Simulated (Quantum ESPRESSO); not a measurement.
## CaS (Oldhamite): band edges, effective masses and transport

How do electrons and holes move in CaS (Oldhamite)? Find the band edges, their curvature and the transport coefficients against doping.

Program: Quantum ESPRESSO 7.5. Level of theory: DFT LDA, scalar-relativistic, plane waves, PseudoDojo norm-conserving pseudopotentials. Results are calculated unless marked as measured.

The database entry behind the starting cell differs from later determinations by our own check (0.1 to 0.3 % short, probably kX units), so it need not match the best structure at ambient conditions.

### 1. Set-up

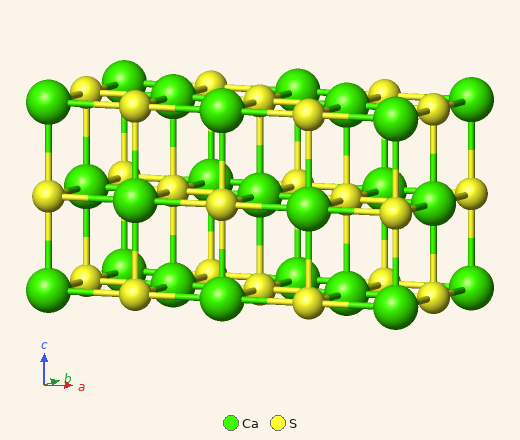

The starting structure, seen slightly off an axis (calcium green, sulfur yellow). 2×1×1 cells are drawn. This picture shows the conventional cell, with its axes. Some periodic images of atoms are drawn too.

### 2. A first look on a coarse mesh

A cheap first run: it tells metal from semiconductor and sets the mesh and the occupations of what follows.

probe.in

```
&CONTROL
  calculation = 'scf'
  prefix      = 'x'
  outdir      = './tmp'
  pseudo_dir  = './pseudo'
  tprnfor     = .true.
  tstress     = .true.
  verbosity   = 'high'
/
&SYSTEM
  ibrav       = 0
  nat         = 2
  ntyp        = 2
  ecutwfc     = 72.0
  occupations = 'smearing'
  smearing    = 'gaussian'
  degauss     = 0.01
/
&ELECTRONS
  conv_thr         = 1.0d-07
  mixing_beta      = 0.7
  electron_maxstep = 100
/
ATOMIC_SPECIES
 Ca     40.0780  Ca.upf
 S      32.0600  S.upf
CELL_PARAMETERS angstrom
     0.000000000    2.843000000    2.843000000
     2.843000000    0.000000000    2.843000000
     2.843000000    2.843000000    0.000000000
ATOMIC_POSITIONS crystal
 Ca     0.000000000   0.000000000   0.000000000
 S      0.500000000   0.500000000   0.500000000
K_POINTS automatic
 6 6 6 0 0 0
```

Run with:

```
> OMP_NUM_THREADS=1 mpirun -n 4 pw.x -nk 4 -in probe.in > probe.out
```

Log:

```text
Program PWSCF v.7.5

     This program is part of the open-source Quantum ESPRESSO suite
     for quantum simulation of materials; please cite
         "P. Giannozzi et al., J. Phys.:Condens. Matter 21 395502 (2009);
         "P. Giannozzi et al., J. Phys.:Condens. Matter 29 465901 (2017);
         "P. Giannozzi et al., J. Chem. Phys. 152 154105 (2020);
     in publications or presentations arising from this work. More details at

     Message from routine setup:
     using ibrav=0 with symmetry is DISCOURAGED, use correct ibrav instead

     G-vector sticks info
     --------------------
     sticks:   dense  smooth     PW     G-vecs:    dense   smooth      PW
     Sum        1147    1147    349                25605    25605    4111

     Using Slab Decomposition

     bravais-lattice index     =            0
     lattice parameter (alat)  =       7.5979  a.u.
     unit-cell volume          =     310.1396 (a.u.)^3
     number of atoms/cell      =            2
     number of atomic types    =            2
     number of electrons       =        16.00
     number of Kohn-Sham states=           12
     kinetic-energy cutoff     =      72.0000  Ry
     charge density cutoff     =     288.0000  Ry
     scf convergence threshold =      1.0E-07
     mixing beta               =       0.7000
     number of iterations used =            8  plain     mixing
     Exchange-correlation= SLA  PW   NOGX NOGC
                           (   1   4   0   0   0   0   0)

     celldm(1)=   7.597850  celldm(2)=   0.000000  celldm(3)=   0.000000
     celldm(4)=   0.000000  celldm(5)=   0.000000  celldm(6)=   0.000000

     crystal axes: (cart. coord. in units of alat)
               a(1) = (   0.000000   0.707107   0.707107 )
               a(2) = (   0.707107   0.000000   0.707107 )
               a(3) = (   0.707107   0.707107   0.000000 )

     reciprocal axes: (cart. coord. in units 2 pi/alat)
               b(1) = ( -0.707107  0.707107  0.707107 )
               b(2) = (  0.707107 -0.707107  0.707107 )
               b(3) = (  0.707107  0.707107 -0.707107 )

     PseudoPot. # 1 for Ca read from file:
     ./pseudo/Ca.upf
     Pseudo is Norm-conserving + core correction, Zval = 10.0
     Using radial grid of 1724 points,  6 beta functions with:
                l(1) =   0
                l(2) =   0
                l(3) =   1
                l(4) =   1
                l(5) =   2
                l(6) =   2

     PseudoPot. # 2 for S  read from file:
     ./pseudo/S.upf
     Pseudo is Norm-conserving + core correction, Zval =  6.0
     Using radial grid of 1132 points,  6 beta functions with:
                l(1) =   0
                l(2) =   0
                l(3) =   1
                l(4) =   1
                l(5) =   2
                l(6) =   2

     atomic species   valence    mass     pseudopotential
     Ca               10.00    40.07800     Ca( 1.00)
     S                 6.00    32.06000     S ( 1.00)

     48 Sym. Ops., with inversion, found

                                    s                        frac. trans.

      isym =  1     identity

 cryst.   s( 1) = (     1          0          0      )
                  (     0          1          0      )
                  (     0          0          1      )

 cart.    s( 1) = (  1.0000000 -0.0000000  0.0000000 )
                  ( -0.0000000  1.0000000  0.0000000 )
                  ( -0.0000000  0.0000000  1.0000000 )

      isym =  2     180 deg rotation - cart. axis [0,0,1]

 cryst.   s( 2) = (     0          1         -1      )
                  (     1          0         -1      )
                  (     0          0         -1      )

 cart.    s( 2) = ( -1.0000000  0.0000000  0.0000000 )
                  (  0.0000000 -1.0000000  0.0000000 )
                  (  0.0000000 -0.0000000  1.0000000 )

      isym =  3     180 deg rotation - cart. axis [0,1,0]

 cryst.   s( 3) = (     0         -1          1      )
                  (     0         -1          0      )
                  (     1         -1          0      )

 cart.    s( 3) = ( -1.0000000 -0.0000000 -0.0000000 )
                  (  0.0000000  1.0000000 -0.0000000 )
                  (  0.0000000  0.0000000 -1.0000000 )

      isym =  4     180 deg rotation - cart. axis [1,0,0]

 cryst.   s( 4) = (    -1          0          0      )
                  (    -1          0          1      )
                  (    -1          1          0      )

 cart.    s( 4) = (  1.0000000  0.0000000 -0.0000000 )
                  ( -0.0000000 -1.0000000 -0.0000000 )
                  ( -0.0000000 -0.0000000 -1.0000000 )

      isym =  5     180 deg rotation - cart. axis [1,1,0]

 cryst.   s( 5) = (    -1          0          1      )
[...]
cart.    s( 5) = ( -0.0000000  1.0000000 -0.0000000 )
[...]
isym =  6     180 deg rotation - cart. axis [1,-1,0]

 cryst.   s( 6) = (     0         -1          0      )
[...]
cart.    s( 6) = (  0.0000000 -1.0000000 -0.0000000 )
[...]
isym =  7      90 deg rotation - cart. axis [0,0,-1]

 cryst.   s( 7) = (     0          1          0      )
[...]
cart.    s( 7) = (  0.0000000  1.0000000  0.0000000 )
[...]
isym =  8      90 deg rotation - cart. axis [0,0,1]

 cryst.   s( 8) = (     1          0         -1      )
[...]
cart.    s( 8) = ( -0.0000000 -1.0000000  0.0000000 )
[...]
isym =  9     180 deg rotation - cart. axis [1,0,1]

 cryst.   s( 9) = (    -1          1          0      )
[...]
cart.    s( 9) = (  0.0000000  0.0000000  1.0000000 )
[...]
isym = 10     180 deg rotation - cart. axis [-1,0,1]

 cryst.   s(10) = (     0          0         -1      )
[...]
cart.    s(10) = ( -0.0000000  0.0000000 -1.0000000 )
[...]
isym = 11      90 deg rotation - cart. axis [0,1,0]

 cryst.   s(11) = (     0          0          1      )
[...]
cart.    s(11) = ( -0.0000000 -0.0000000  1.0000000 )
[...]
isym = 12      90 deg rotation - cart. axis [0,-1,0]

 cryst.   s(12) = (     1         -1          0      )
[...]
cart.    s(12) = (  0.0000000 -0.0000000 -1.0000000 )
[...]
isym = 13     180 deg rotation - cart. axis [0,1,1]

 cryst.   s(13) = (     1          0          0      )
[...]
cart.    s(13) = ( -1.0000000  0.0000000 -0.0000000 )
[...]
10.8828  11.7550  11.8845  11.8845

     occupation numbers
     1.0000   1.0000   1.0000   1.0000   1.0000   1.0000   1.0000   1.0000
     0.0000   0.0000   0.0000   0.0000

          k = 0.2357 0.0000-0.0000 (  3207 PWs)   bands (ev):

   -32.9672 -14.2299 -14.2006 -14.2006  -5.2239   4.4959   5.5326   5.5326
     9.2316  10.4147  10.7699  10.7738

     occupation numbers
     1.0000   1.0000   1.0000   1.0000   1.0000   1.0000   1.0000   1.0000
     0.0000   0.0000   0.0000   0.0000

          k = 0.3536 0.1179-0.1179 (  3198 PWs)   bands (ev):

   -32.9621 -14.2925 -14.2107 -14.2096  -4.9342   3.6287   4.9248   5.1258
     9.3240  11.2214  11.2676  11.7911

     occupation numbers
     1.0000   1.0000   1.0000   1.0000   1.0000   1.0000   1.0000   1.0000
     0.0000   0.0000   0.0000   0.0000

          k =-0.2357-0.4714 0.4714 (  3201 PWs)   bands (ev):

   -32.9579 -14.3428 -14.2240 -14.2113  -4.6667   3.0208   4.4462   4.7494
    10.2145  11.7892  12.0130  12.2891

     occupation numbers
     1.0000   1.0000   1.0000   1.0000   1.0000   1.0000   1.0000   1.0000
     0.0000   0.0000   0.0000   0.0000

          k =-0.1179-0.3536 0.3536 (  3202 PWs)   bands (ev):

   -32.9589 -14.3313 -14.2307 -14.2019  -4.7122   3.1280   4.5457   4.7123
    10.6495  11.2976  11.6768  12.0120

     occupation numbers
     1.0000   1.0000   1.0000   1.0000   1.0000   1.0000   1.0000   1.0000
     0.0000   0.0000   0.0000   0.0000

          k = 0.0000-0.2357 0.2357 (  3206 PWs)   bands (ev):

[...]
occupation numbers
[...]
k = 0.4714 0.0000-0.0000 (  3210 PWs)   bands (ev):

[...]
occupation numbers
[...]
k =-0.1179-0.5893 0.5893 (  3205 PWs)   bands (ev):

[...]
occupation numbers
[...]
k =-0.0000-0.4714 0.4714 (  3210 PWs)   bands (ev):

[...]
occupation numbers
[...]
k =-0.7071 0.0000 0.0000 (  3250 PWs)   bands (ev):

   -32.9550 -14.3196 -14.2398 -14.2398  -4.8150   3.5325   5.0371   5.0371
     8.0006  11.3236  11.6376  12.5032

     occupation numbers
     1.0000   1.0000   1.0000   1.0000   1.0000   1.0000   1.0000   1.0000
     0.0000   0.0000   0.0000   0.0000

          k =-0.2357-0.4714 0.7071 (  3201 PWs)   bands (ev):

   -32.9579 -14.3094 -14.2450 -14.2169  -4.7610   3.4168   4.5839   4.7181
     9.6197  11.3933  11.8854  12.0538

     occupation numbers
     1.0000   1.0000   1.0000   1.0000   1.0000   1.0000   1.0000   1.0000
     0.0000   0.0000   0.0000   0.0000

          k =-0.1179-0.3536 0.5893 (  3190 PWs)   bands (ev):

   -32.9559 -14.3129 -14.2604 -14.2271  -4.6732   3.4655   4.1679   4.5818
    10.5782  10.6979  12.1830  12.3379

     occupation numbers
     1.0000   1.0000   1.0000   1.0000   1.0000   1.0000   1.0000   1.0000
     0.0000   0.0000   0.0000   0.0000

          k =-0.7071 0.2357 0.0000 (  3202 PWs)   bands (ev):

   -32.9549 -14.2997 -14.2598 -14.2480  -4.7241   3.7499   4.4129   4.4344
     9.3446  11.5928  11.5967  12.2462

     occupation numbers
     1.0000   1.0000   1.0000   1.0000   1.0000   1.0000   1.0000   1.0000
     0.0000   0.0000   0.0000   0.0000

     the Fermi energy is     7.0862 ev

!    total energy              =     -99.79719379 Ry
     estimated scf accuracy    <       0.00000007 Ry
     smearing contrib. (-TS)   =      -0.00000000 Ry
     internal energy E=F+TS    =     -99.79719379 Ry

     The total energy is F=E-TS. E is the sum of the following terms:
     one-electron contribution =     -27.38238622 Ry
     hartree contribution      =      18.76004436 Ry
     xc contribution           =     -20.97379101 Ry
     ewald contribution        =     -70.20106092 Ry

     convergence has been achieved in   5 iterations

     Forces acting on atoms (cartesian axes, Ry/au):

     atom    1 type  1   force =     0.00000000    0.00000000   -0.00000000
     atom    2 type  2   force =     0.00000000   -0.00000000    0.00000000
     The non-local contrib.  to forces
     atom    1 type  1   force =    -0.00000000   -0.00000000    0.00000000
     atom    2 type  2   force =    -0.00000000    0.00000000   -0.00000000
     The ionic contribution  to forces
     atom    1 type  1   force =    -0.00000000   -0.00000000   -0.00000000
     atom    2 type  2   force =    -0.00000000    0.00000000   -0.00000000
     The local contribution  to forces
     atom    1 type  1   force =     0.00000000   -0.00000000    0.00000000
     atom    2 type  2   force =    -0.00000000    0.00000000    0.00000000
     The core correction contribution to forces
     atom    1 type  1   force =     0.00000000   -0.00000000    0.00000000
     atom    2 type  2   force =    -0.00000000    0.00000000   -0.00000000
     The Hubbard contrib.    to forces
     atom    1 type  1   force =     0.00000000    0.00000000    0.00000000
     atom    2 type  2   force =     0.00000000    0.00000000    0.00000000
     The SCF correction term to forces
     atom    1 type  1   force =     0.00000000   -0.00000000   -0.00000000
     atom    2 type  2   force =     0.00000000    0.00000000    0.00000000

     Total force =     0.000000     Total SCF correction =     0.000000

     Computing stress (Cartesian axis) and pressure

          total   stress  (Ry/bohr**3)                   (kbar)     P=      -38.68
  -0.00026292   0.00000000   0.00000000          -38.68        0.00        0.00
   0.00000000  -0.00026292   0.00000000            0.00      -38.68        0.00
   0.00000000   0.00000000  -0.00026292            0.00        0.00      -38.68

     kinetic stress (kbar)  10847.73     -0.00     -0.00
                               -0.00  10847.73     -0.00
                               -0.00     -0.00  10847.73

     local   stress (kbar)  -5756.02     -0.00     -0.00
                               -0.00  -5756.02      0.00
                               -0.00      0.00  -5756.02

     nonloc. stress (kbar)   5690.76      0.00      0.00
                                0.00   5690.76      0.00
                                0.00      0.00   5690.76

     hartree stress (kbar)   2966.08      0.00      0.00
                                0.00   2966.08     -0.00
                                0.00     -0.00   2966.08

     exc-cor stress (kbar)    432.47      0.00      0.00
                                0.00    432.47      0.00
                                0.00      0.00    432.47

     corecor stress (kbar)  -3120.47     -0.00     -0.00
                               -0.00  -3120.47     -0.00
                               -0.00     -0.00  -3120.47

     ewald   stress (kbar) -11099.23     -0.00      0.00
                               -0.00 -11099.23      0.00
                                0.00      0.00 -11099.23

     hubbard stress (kbar)      0.00      0.00      0.00
                                0.00      0.00      0.00
                                0.00      0.00      0.00

     DFT-D   stress (kbar)      0.00      0.00      0.00
[...]
XDM     stress (kbar)      0.00      0.00      0.00
[...]
dft-nl  stress (kbar)      0.00      0.00      0.00
                                0.00      0.00      0.00
                                0.00      0.00      0.00

     TS-vdW  stress (kbar)      0.00      0.00      0.00
                                0.00      0.00      0.00
                                0.00      0.00      0.00

     MDB     stress (kbar)      0.00      0.00      0.00
                                0.00      0.00      0.00
                                0.00      0.00      0.00

     3D-RISM stress (kbar)      0.00      0.00      0.00
                                0.00      0.00      0.00
                                0.00      0.00      0.00

     Writing all to output data dir ./tmp/x.save/ :
     XML data file, charge density, pseudopotentials, collected wavefunctions

   JOB DONE.
```

The job ended after 2.4 s (4 MPI ranks of Intel Xeon 6975P-C (Granite Rapids), shared host; peak memory 0.08 GiB).

Numbers from this step:

* free energy: -1357.8100 eV
* energy per atom: -678.9050 eV
* volume per atom: 22.98 Å³
* pressure: -3.868 GPa
* gap on the ground-state mesh: 2.139 eV

The cell starts stretched (-3.9 GPa), and the mesh shows a gap of 2.14 eV.

[end of part 1 of 4]

[Launcher and loader lines and one remark on files are left out of these logs.]

[Logs are printed without paths, hosts, clocks, repeated set-up lines and the standing remarks that a program may print on its own settings, such as how far it seeks lower states.]

[Hosts, paths, dates, database ids (printed as entryN), source tags and the programs' standing remarks are cut or masked in the printed files.]
